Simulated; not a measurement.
# ZrB (sextet): PBE, BLYP, r2SCAN, B97M-V, PBE0, B3LYP over vertical spin and charge gaps, def2-QZVPP

Aim: run ZrB (sextet) with these functionals over vertical spin and charge gaps, and hold them against the top wave-function level at the same points.

Program: an electronic-structure code, Gaussian basis. Level of theory: def2-QZVPP, all electrons in the functionals. These are calculated values, not measurements.

To be run: PBE, BLYP, r2SCAN, B97M-V, PBE0, B3LYP, at charge 0, sextet; charge 0, quartet; charge 0, octet; charge 1, quintet; charge 1, septet.

**1. What is computed**

The geometry is a PBE0/def2-TZVP stationary point (not a proven minimum). No spin-orbit coupling is included. Elements past krypton take def2 core potentials.

2 atoms, charge 0, spin multiplicity 6.

Atoms are counted from 1 here; the program's logs count them from 0.

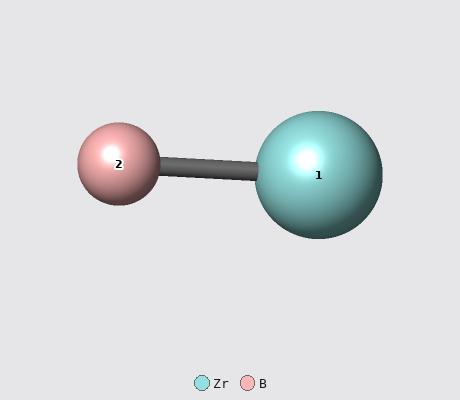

The structure; zirconium light teal, boron pink; atoms are numbered from 1 in the order of the file.

No dispersion term is added; B97M-V holds VV10 nonlocal correlation. B3LYP takes the VWN-RPA correlation.

The geometry shown and the zero of energy belong to the point charge 0, sextet. The yardstick, UCCSD(T), and other wave-function levels (R restricted, U unrestricted, valence and pair active spaces) come from earlier runs.

**2. PBE, charge 0, sextet**

in.yaml

```yaml
crystal:
  periodic: [false, false, false]
  atoms:
    - {symbol: Zr, position_ang: [0.000000, 0.000000, 0.000000]}
    - {symbol: B, position_ang: [0.000000, 0.000000, 2.147200]}
basis:
  gaussian: {orbitals: "def2-QZVPP.json"}
magnetization: {spin_polarized: true, initial_magnetization: 5}
hamiltonian: {xc: {name: PBE}}
output: {orbitals: {seedname: orbitals}}
```

The run is started by

```bash
$ dft run in.yaml --threads 2 --pin off --events-out ev --progress --plain --max-ram 24576MiB --backend cuda --devices 0, --max-vram 18GiB
```

What it wrote (excerpt; [...] marks lines left out):

```text
Functional definition: PBE
  name "PBE"
  cite "Perdew, Burke & Ernzerhof, Phys. Rev. Lett. 77, 3865 (1996) doi:10.1103/PhysRevLett.77.3865"
  parent pbe
[...]
563 factors; their error is unknown
[...]
mean field -1949.54191171 eV, -71.6443438083 hartree, gradient 1.1e-5 eV, S^2 8.751980; 6 other end points of the search recorded, 0 dependent functions left out
reference -1949.54195424 eV, -71.6443453712 hartree; 11, 6 occupied and 127, 132 virtual orbitals, 563 factors
Total energy: -1949.54195424 eV, -71.6443453712 hartree
```

Run time: 18 s. Hardware: 1 × H100 (card shared with other runs) with 2 threads of AMD EPYC 7R13, shared host; peak host memory 0.79 GiB.

From the report: ⟨S²⟩ of the determinant 8.752 (pure sextet: 8.75).

**3. PBE, charge 0, quartet**

Changes to in.yaml since step 2:

```diff
@@ -7,3 +7,3 @@
   gaussian: {orbitals: "def2-QZVPP.json"}
-magnetization: {spin_polarized: true, initial_magnetization: 5}
+magnetization: {spin_polarized: true, initial_magnetization: 3}
 hamiltonian: {xc: {name: PBE}}
```

Same command.

What it wrote (excerpt; [...] marks lines left out):

```text
Functional definition: PBE
  name "PBE"
  cite "Perdew, Burke & Ernzerhof, Phys. Rev. Lett. 77, 3865 (1996) doi:10.1103/PhysRevLett.77.3865"
  parent pbe
[...]
563 factors; their error is unknown
[...]
mean field -1949.30882247 eV, -71.6357779367 hartree, gradient 5.8e-6 eV, S^2 4.306240; 25 other end points of the search recorded, 0 dependent functions left out
reference -1949.30886010 eV, -71.6357793198 hartree; 10, 7 occupied and 128, 131 virtual orbitals, 563 factors
Total energy: -1949.30886010 eV, -71.6357793198 hartree
```

Wall time 58 s (1 × H100 (card shared with other runs) with 2 threads of AMD EPYC 7R13, shared host); peak host memory 0.81 GiB.

From the report: ⟨S²⟩ of the determinant 4.306 (pure quartet: 3.75). The determinant is far from a pure spin state, so its energy mixes those of several spin states (harmless only where they are near-degenerate, as at dissociation).

From charge 0, sextet: +0.233 eV.

**4. PBE, charge 0, octet**

Changes to in.yaml since step 3:

```diff
@@ -7,3 +7,3 @@
   gaussian: {orbitals: "def2-QZVPP.json"}
-magnetization: {spin_polarized: true, initial_magnetization: 3}
+magnetization: {spin_polarized: true, initial_magnetization: 7}
 hamiltonian: {xc: {name: PBE}}
```

Same command.

What it wrote (excerpt; [...] marks lines left out):

```text
Functional definition: PBE
  name "PBE"
  cite "Perdew, Burke & Ernzerhof, Phys. Rev. Lett. 77, 3865 (1996) doi:10.1103/PhysRevLett.77.3865"
  parent pbe
[...]
563 factors; their error is unknown
[...]
mean field -1945.10589493 eV, -71.4813231985 hartree, gradient 8.1e-6 eV, S^2 15.750662; 10 other end points of the search recorded, 0 dependent functions left out
reference -1945.10593655 eV, -71.4813247279 hartree; 12, 5 occupied and 126, 133 virtual orbitals, 563 factors
Total energy: -1945.10593655 eV, -71.4813247279 hartree
```

Wall time 17 s (1 × H100 (card shared with other runs) with 2 threads of AMD EPYC 7R13, shared host); peak host memory 0.8 GiB.

From the report: ⟨S²⟩ of the determinant 15.751 (pure octet: 15.75).

From charge 0, sextet: +4.436 eV.

**5. PBE, charge 1, quintet**

Changes to in.yaml since step 4:

```diff
@@ -7,3 +7,4 @@
   gaussian: {orbitals: "def2-QZVPP.json"}
-magnetization: {spin_polarized: true, initial_magnetization: 7}
+total_charge: 1
+magnetization: {spin_polarized: true, initial_magnetization: 4}
 hamiltonian: {xc: {name: PBE}}
```

The command is unchanged.

What it wrote (excerpt; [...] marks lines left out):

```text
Functional definition: PBE
  name "PBE"
  cite "Perdew, Burke & Ernzerhof, Phys. Rev. Lett. 77, 3865 (1996) doi:10.1103/PhysRevLett.77.3865"
  parent pbe
[...]
563 factors; their error is unknown
[...]
mean field -1942.79935001 eV, -71.3965592363 hartree, gradient 1.2e-6 eV, S^2 6.002442; 9 other end points of the search recorded, 0 dependent functions left out
reference -1942.79939800 eV, -71.3965609999 hartree; 10, 6 occupied and 128, 132 virtual orbitals, 563 factors
Total energy: -1942.79939800 eV, -71.3965609999 hartree
```

Wall time 11 s (1 × H100 (card shared with other runs) with 2 threads of AMD EPYC 7R13, shared host); peak host memory 0.8 GiB.

From the report: ⟨S²⟩ of the determinant 6.002 (pure quintet: 6.00).

From charge 0, sextet: +6.743 eV.

**6. PBE, charge 1, septet**

Changes to in.yaml since step 5:

```diff
@@ -8,3 +8,3 @@
 total_charge: 1
-magnetization: {spin_polarized: true, initial_magnetization: 4}
+magnetization: {spin_polarized: true, initial_magnetization: 6}
 hamiltonian: {xc: {name: PBE}}
```

Launched as before.

What it wrote (excerpt; [...] marks lines left out):

```text
Functional definition: PBE
  name "PBE"
  cite "Perdew, Burke & Ernzerhof, Phys. Rev. Lett. 77, 3865 (1996) doi:10.1103/PhysRevLett.77.3865"
  parent pbe
[...]
563 factors; their error is unknown
[...]
mean field -1939.05193192 eV, -71.2588441616 hartree, gradient 3.8e-6 eV, S^2 12.000613; 7 other end points of the search recorded, 0 dependent functions left out
reference -1939.05197931 eV, -71.2588459029 hartree; 11, 5 occupied and 127, 133 virtual orbitals, 563 factors
Total energy: -1939.05197931 eV, -71.2588459029 hartree
```

It took 18 s on 1 × H100 (card shared with other runs) with 2 threads of AMD EPYC 7R13, shared host; peak host memory 0.78 GiB.

From the report: ⟨S²⟩ of the determinant 12.001 (pure septet: 12.00).

From charge 0, sextet: +10.490 eV.

**7. BLYP, charge 0, sextet**

in.yaml

```yaml
crystal:
  periodic: [false, false, false]
  atoms:
    - {symbol: Zr, position_ang: [0.000000, 0.000000, 0.000000]}
    - {symbol: B, position_ang: [0.000000, 0.000000, 2.147200]}
basis:
  gaussian: {orbitals: "def2-QZVPP.json"}
magnetization: {spin_polarized: true, initial_magnetization: 5}
hamiltonian: {xc: {name: BLYP}}
```

Launched as before.

What it wrote (excerpt; [...] marks lines left out):

```text
Functional definition: BLYP
  name "BLYP"
  cite "Becke, Phys. Rev. A 38, 3098 (1988) doi:10.1103/PhysRevA.38.3098"
  cite "Lee, Yang & Parr, Phys. Rev. B 37, 785 (1988) doi:10.1103/PhysRevB.37.785"
[...]
563 factors; their error is unknown
[...]
mean field -1949.17603363 eV, -71.6308980370 hartree, gradient 3.8e-6 eV, S^2 8.751975; 6 other end points of the search recorded, 0 dependent functions left out
reference -1949.17627439 eV, -71.6309068846 hartree; 11, 6 occupied and 127, 132 virtual orbitals, 563 factors
Total energy: -1949.17627439 eV, -71.6309068846 hartree
```

It took 13 s on 1 × H100 (card shared with other runs) with 2 threads of AMD EPYC 7R13, shared host; peak host memory 0.8 GiB.

From the report: ⟨S²⟩ of the determinant 8.752 (pure sextet: 8.75).

**8. BLYP, charge 0, quartet**

Changes to in.yaml since step 7:

```diff
@@ -7,3 +7,3 @@
   gaussian: {orbitals: "def2-QZVPP.json"}
-magnetization: {spin_polarized: true, initial_magnetization: 5}
+magnetization: {spin_polarized: true, initial_magnetization: 3}
 hamiltonian: {xc: {name: BLYP}}
```

Launched as before.

What it wrote (excerpt; [...] marks lines left out):

```text
Functional definition: BLYP
  name "BLYP"
  cite "Becke, Phys. Rev. A 38, 3098 (1988) doi:10.1103/PhysRevA.38.3098"
  cite "Lee, Yang & Parr, Phys. Rev. B 37, 785 (1988) doi:10.1103/PhysRevB.37.785"
[...]
563 factors; their error is unknown
[...]
mean field -1949.11107288 eV, -71.6285107732 hartree, gradient 3.7e-6 eV, S^2 4.268873; 25 other end points of the search recorded, 0 dependent functions left out
reference -1949.11130876 eV, -71.6285194419 hartree; 10, 7 occupied and 128, 131 virtual orbitals, 563 factors
Total energy: -1949.11130876 eV, -71.6285194419 hartree
```

It took 27 s on 1 × H100 (card shared with other runs) with 2 threads of AMD EPYC 7R13, shared host; peak host memory 0.81 GiB.

From the report: ⟨S²⟩ of the determinant 4.269 (pure quartet: 3.75). The determinant is far from a pure spin state, so its energy mixes those of several spin states (harmless only where they are near-degenerate, as at dissociation).

From charge 0, sextet: +0.065 eV.

**9. BLYP, charge 0, octet**

Changes to in.yaml since step 8:

```diff
@@ -7,3 +7,3 @@
   gaussian: {orbitals: "def2-QZVPP.json"}
-magnetization: {spin_polarized: true, initial_magnetization: 3}
+magnetization: {spin_polarized: true, initial_magnetization: 7}
 hamiltonian: {xc: {name: BLYP}}
```

Same command.

What it wrote (excerpt; [...] marks lines left out):

```text
Functional definition: BLYP
  name "BLYP"
  cite "Becke, Phys. Rev. A 38, 3098 (1988) doi:10.1103/PhysRevA.38.3098"
  cite "Lee, Yang & Parr, Phys. Rev. B 37, 785 (1988) doi:10.1103/PhysRevB.37.785"
[...]
563 factors; their error is unknown
[...]
mean field -1944.26168341 eV, -71.4502989975 hartree, gradient 6.5e-6 eV, S^2 15.750357; 10 other end points of the search recorded, 0 dependent functions left out
reference -1944.26197543 eV, -71.4503097288 hartree; 12, 5 occupied and 126, 133 virtual orbitals, 563 factors
Total energy: -1944.26197543 eV, -71.4503097288 hartree
```

It took 23 s on 1 × H100 (card shared with other runs) with 2 threads of AMD EPYC 7R13, shared host; peak host memory 0.8 GiB.

From the report: ⟨S²⟩ of the determinant 15.750 (pure octet: 15.75).

From charge 0, sextet: +4.914 eV.

**10. BLYP, charge 1, quintet**

Changes to in.yaml since step 9:

```diff
@@ -7,3 +7,4 @@
   gaussian: {orbitals: "def2-QZVPP.json"}
-magnetization: {spin_polarized: true, initial_magnetization: 7}
+total_charge: 1
+magnetization: {spin_polarized: true, initial_magnetization: 4}
 hamiltonian: {xc: {name: BLYP}}
```

Same command.

What it wrote (excerpt; [...] marks lines left out):

```text
Functional definition: BLYP
  name "BLYP"
  cite "Becke, Phys. Rev. A 38, 3098 (1988) doi:10.1103/PhysRevA.38.3098"
  cite "Lee, Yang & Parr, Phys. Rev. B 37, 785 (1988) doi:10.1103/PhysRevB.37.785"
[...]
563 factors; their error is unknown
[...]
mean field -1942.59185561 eV, -71.3889339575 hartree, gradient 6.0e-6 eV, S^2 6.002464; 12 other end points of the search recorded, 0 dependent functions left out
reference -1942.59212798 eV, -71.3889439670 hartree; 10, 6 occupied and 128, 132 virtual orbitals, 563 factors
Total energy: -1942.59212798 eV, -71.3889439670 hartree
```

It took 25 s on 1 × H100 (card shared with other runs) with 2 threads of AMD EPYC 7R13, shared host; peak host memory 0.8 GiB.

From the report: ⟨S²⟩ of the determinant 6.002 (pure quintet: 6.00).

From charge 0, sextet: +6.584 eV.

**11. BLYP, charge 1, septet**

Changes to in.yaml since step 10:

```diff
@@ -8,3 +8,3 @@
 total_charge: 1
-magnetization: {spin_polarized: true, initial_magnetization: 4}
+magnetization: {spin_polarized: true, initial_magnetization: 6}
 hamiltonian: {xc: {name: BLYP}}
```

Launched as before.

What it wrote (excerpt; [...] marks lines left out):

```text
Functional definition: BLYP
  name "BLYP"
  cite "Becke, Phys. Rev. A 38, 3098 (1988) doi:10.1103/PhysRevA.38.3098"
  cite "Lee, Yang & Parr, Phys. Rev. B 37, 785 (1988) doi:10.1103/PhysRevB.37.785"
[...]
563 factors; their error is unknown
[...]
mean field -1938.49747476 eV, -71.2384682366 hartree, gradient 2.4e-5 eV, S^2 12.000386; 8 other end points of the search recorded, 0 dependent functions left out
reference -1938.49777434 eV, -71.2384792461 hartree; 11, 5 occupied and 127, 133 virtual orbitals, 563 factors
Total energy: -1938.49777434 eV, -71.2384792461 hartree
```

It took 19 s on 1 × H100 (card shared with other runs) with 2 threads of AMD EPYC 7R13, shared host; peak host memory 0.79 GiB.

From the report: ⟨S²⟩ of the determinant 12.000 (pure septet: 12.00).

From charge 0, sextet: +10.679 eV.

**12. r2SCAN, charge 0, sextet**

in.yaml

```yaml
crystal:
  periodic: [false, false, false]
  atoms:
    - {symbol: Zr, position_ang: [0.000000, 0.000000, 0.000000]}
    - {symbol: B, position_ang: [0.000000, 0.000000, 2.147200]}
basis:
  gaussian: {orbitals: "def2-QZVPP.json"}
magnetization: {spin_polarized: true, initial_magnetization: 5}
hamiltonian: {xc: {name: r2SCAN}}
```

Same command.

What it wrote (excerpt; [...] marks lines left out):

```text
Functional definition: r2SCAN
  name "r2SCAN"
  cite "Furness, Kaplan, Ning, Perdew & Sun, J. Phys. Chem. Lett. 11, 8208 (2020) doi:10.1021/acs.jpclett.0c02405"
  cite "Furness, Kaplan, Ning, Perdew & Sun, J. Phys. Chem. Lett. 11, 9248 (2020) doi:10.1021/acs.jpclett.0c03077"
  parent r2scan
[...]
563 factors; their error is unknown
[...]
mean field -1950.59861991 eV, -71.6831771183 hartree, gradient 6.2e-5 eV, S^2 8.754817; 6 other end points of the search recorded, 0 dependent functions left out
reference -1950.59864335 eV, -71.6831779799 hartree; 11, 6 occupied and 127, 132 virtual orbitals, 563 factors
Total energy: -1950.59864335 eV, -71.6831779799 hartree
```

It took 11 s on 1 × H100 (card shared with other runs) with 2 threads of AMD EPYC 7R13, shared host; peak host memory 0.82 GiB.

From the report: ⟨S²⟩ of the determinant 8.755 (pure sextet: 8.75).

**13. r2SCAN, charge 0, quartet**

Changes to in.yaml since step 12:

```diff
@@ -7,3 +7,3 @@
   gaussian: {orbitals: "def2-QZVPP.json"}
-magnetization: {spin_polarized: true, initial_magnetization: 5}
+magnetization: {spin_polarized: true, initial_magnetization: 3}
 hamiltonian: {xc: {name: r2SCAN}}
```

Same command.

What it wrote (excerpt; [...] marks lines left out):

```text
Functional definition: r2SCAN
  name "r2SCAN"
  cite "Furness, Kaplan, Ning, Perdew & Sun, J. Phys. Chem. Lett. 11, 8208 (2020) doi:10.1021/acs.jpclett.0c02405"
  cite "Furness, Kaplan, Ning, Perdew & Sun, J. Phys. Chem. Lett. 11, 9248 (2020) doi:10.1021/acs.jpclett.0c03077"
  parent r2scan
[...]
563 factors; their error is unknown
[...]
mean field -1950.22625860 eV, -71.6694930926 hartree, gradient 6.1e-6 eV, S^2 4.641889; 20 other end points of the search recorded, 0 dependent functions left out
reference -1950.22628673 eV, -71.6694941266 hartree; 10, 7 occupied and 128, 131 virtual orbitals, 563 factors
Total energy: -1950.22628673 eV, -71.6694941266 hartree
```

Wall time 26 s (1 × H100 (card shared with other runs) with 2 threads of AMD EPYC 7R13, shared host); peak host memory 0.83 GiB.

From the report: ⟨S²⟩ of the determinant 4.642 (pure quartet: 3.75). The determinant is far from a pure spin state, so its energy mixes those of several spin states (harmless only where they are near-degenerate, as at dissociation).

From charge 0, sextet: +0.372 eV.

**14. r2SCAN, charge 0, octet**

Changes to in.yaml since step 13:

```diff
@@ -7,3 +7,3 @@
   gaussian: {orbitals: "def2-QZVPP.json"}
-magnetization: {spin_polarized: true, initial_magnetization: 3}
+magnetization: {spin_polarized: true, initial_magnetization: 7}
 hamiltonian: {xc: {name: r2SCAN}}
```

The command is unchanged.

What it wrote (excerpt; [...] marks lines left out):

```text
Functional definition: r2SCAN
  name "r2SCAN"
  cite "Furness, Kaplan, Ning, Perdew & Sun, J. Phys. Chem. Lett. 11, 8208 (2020) doi:10.1021/acs.jpclett.0c02405"
  cite "Furness, Kaplan, Ning, Perdew & Sun, J. Phys. Chem. Lett. 11, 9248 (2020) doi:10.1021/acs.jpclett.0c03077"
  parent r2scan
[...]
563 factors; their error is unknown
[...]
mean field -1946.65058092 eV, -71.5380893617 hartree, gradient 4.4e-6 eV, S^2 15.751661; 22 other end points of the search recorded, 0 dependent functions left out
reference -1946.65060275 eV, -71.5380901637 hartree; 12, 5 occupied and 126, 133 virtual orbitals, 563 factors
Total energy: -1946.65060275 eV, -71.5380901637 hartree
```

Run time: 22 s. Hardware: 1 × H100 (card shared with other runs) with 2 threads of AMD EPYC 7R13, shared host; peak host memory 0.85 GiB.

From the report: ⟨S²⟩ of the determinant 15.752 (pure octet: 15.75).

From charge 0, sextet: +3.948 eV.

**15. r2SCAN, charge 1, quintet**

Changes to in.yaml since step 14:

```diff
@@ -7,3 +7,4 @@
   gaussian: {orbitals: "def2-QZVPP.json"}
-magnetization: {spin_polarized: true, initial_magnetization: 7}
+total_charge: 1
+magnetization: {spin_polarized: true, initial_magnetization: 4}
 hamiltonian: {xc: {name: r2SCAN}}
```

Same command.

What it wrote (excerpt; [...] marks lines left out):

```text
Functional definition: r2SCAN
  name "r2SCAN"
  cite "Furness, Kaplan, Ning, Perdew & Sun, J. Phys. Chem. Lett. 11, 8208 (2020) doi:10.1021/acs.jpclett.0c02405"
  cite "Furness, Kaplan, Ning, Perdew & Sun, J. Phys. Chem. Lett. 11, 9248 (2020) doi:10.1021/acs.jpclett.0c03077"
  parent r2scan
[...]
563 factors; their error is unknown
[...]
mean field -1943.86670630 eV, -71.4357838564 hartree, gradient 1.5e-5 eV, S^2 6.005841; 10 other end points of the search recorded, 0 dependent functions left out
reference -1943.86672529 eV, -71.4357845543 hartree; 10, 6 occupied and 128, 132 virtual orbitals, 563 factors
Total energy: -1943.86672529 eV, -71.4357845543 hartree
```

It took 20 s on 1 × H100 (card shared with other runs) with 2 threads of AMD EPYC 7R13, shared host; peak host memory 0.82 GiB.

From the report: ⟨S²⟩ of the determinant 6.006 (pure quintet: 6.00).

From charge 0, sextet: +6.732 eV.

**16. r2SCAN, charge 1, septet**

Changes to in.yaml since step 15:

```diff
@@ -8,3 +8,3 @@
 total_charge: 1
-magnetization: {spin_polarized: true, initial_magnetization: 4}
+magnetization: {spin_polarized: true, initial_magnetization: 6}
 hamiltonian: {xc: {name: r2SCAN}}
```

Same command.

What it wrote (excerpt; [...] marks lines left out):

```text
Functional definition: r2SCAN
  name "r2SCAN"
  cite "Furness, Kaplan, Ning, Perdew & Sun, J. Phys. Chem. Lett. 11, 8208 (2020) doi:10.1021/acs.jpclett.0c02405"
  cite "Furness, Kaplan, Ning, Perdew & Sun, J. Phys. Chem. Lett. 11, 9248 (2020) doi:10.1021/acs.jpclett.0c03077"
  parent r2scan
[...]
563 factors; their error is unknown
[...]
mean field -1940.63498972 eV, -71.3170204624 hartree, gradient 3.6e-6 eV, S^2 12.001472; 4 other end points of the search recorded, 0 dependent functions left out
reference -1940.63500801 eV, -71.3170211345 hartree; 11, 5 occupied and 127, 133 virtual orbitals, 563 factors
Total energy: -1940.63500801 eV, -71.3170211345 hartree
```

Wall time 18 s (1 × H100 (card shared with other runs) with 2 threads of AMD EPYC 7R13, shared host); peak host memory 0.83 GiB.

From the report: ⟨S²⟩ of the determinant 12.001 (pure septet: 12.00).

From charge 0, sextet: +9.964 eV.

**17. B97M-V, charge 0, sextet**

in.yaml

```yaml
crystal:
  periodic: [false, false, false]
  atoms:
    - {symbol: Zr, position_ang: [0.000000, 0.000000, 0.000000]}
    - {symbol: B, position_ang: [0.000000, 0.000000, 2.147200]}
basis:
  gaussian: {orbitals: "def2-QZVPP.json"}
magnetization: {spin_polarized: true, initial_magnetization: 5}
hamiltonian: {xc: {name: B97M-V}}
```

Same command.

What it wrote (excerpt; [...] marks lines left out):

```text
Functional definition: B97M-V
  name "B97M-V"
  cite "Mardirossian & Head-Gordon, J. Chem. Phys. 142, 074111 (2015) doi:10.1063/1.4907719"
  cite "Becke, J. Chem. Phys. 107, 8554 (1997) doi:10.1063/1.475007"
  cite "Vydrov & Van Voorhis, J. Chem. Phys. 133, 244103 (2010) doi:10.1063/1.3521275"
  # Of w^i u^j: cxij and so on, Table III.
[...]
  gx(w, u) = cx00 + cx01*u + cx02*u^2 + (cx10 + cx11*u)*w
[...]
  gos(w, u) = cos00 + cos01*u + cos03*u^3 + cos10*w + cos32*w^3*u^2
[...]
      + integral(e_c_pw_mod_opposite_spin*gos(b97_w_opposite, b97_u_opposite)) + vv10(b, c)
563 factors; their error is unknown
[...]
mean field -1951.04737189 eV, -71.6996684494 hartree, gradient 4.4e-5 eV, S^2 8.754561; 7 other end points of the search recorded, 0 dependent functions left out
reference -1951.04743196 eV, -71.6996706571 hartree; 11, 6 occupied and 127, 132 virtual orbitals, 563 factors
Total energy: -1951.04743196 eV, -71.6996706571 hartree
```

It took 9 s on 1 × H100 (card shared with other runs) with 2 threads of AMD EPYC 7R13, shared host; peak host memory 0.91 GiB.

From the report: ⟨S²⟩ of the determinant 8.755 (pure sextet: 8.75).

(Continued in part 2 of 2.)
